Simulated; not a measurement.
# Neighbours in ZrN, shell by shell

ZrN (space group Fm3̄m, No. 225), with a = 4.577 Å. This is the relaxed structure, by r²SCAN with rVV10 dispersion.

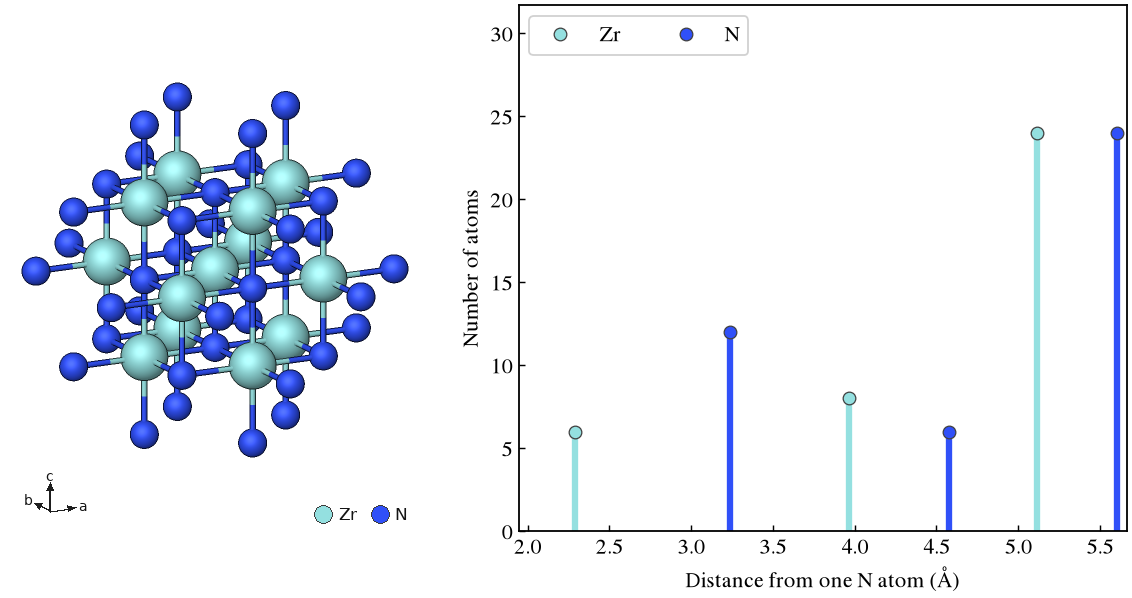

Counting outward from one N, the atoms come in shells: 6 Zr at 2.29 Å, 12 N at 3.24 Å, 8 Zr at 3.96 Å and 6 N at 4.58 Å. These are the distances at which a pair distribution function of the crystal peaks. The nearest other N atoms lie 3.24 Å away, 1.41 times as far as the first shell.

| distance (Å) | element | atoms |
| --- | --- | --- |
| 2.289 | Zr | 6 |
| 3.237 | N | 12 |
| 3.964 | Zr | 8 |
| 4.577 | N | 6 |
| 5.118 | Zr | 24 |
| 5.606 | N | 24 |

Cost of the run (cell relaxation, r2SCAN+rVV10, ZrN, 2 atoms, k-mesh 14×14×14, cutoff 500 eV): 10 s of wall time on 4 threads of Arm Neoverse N1, shared host.
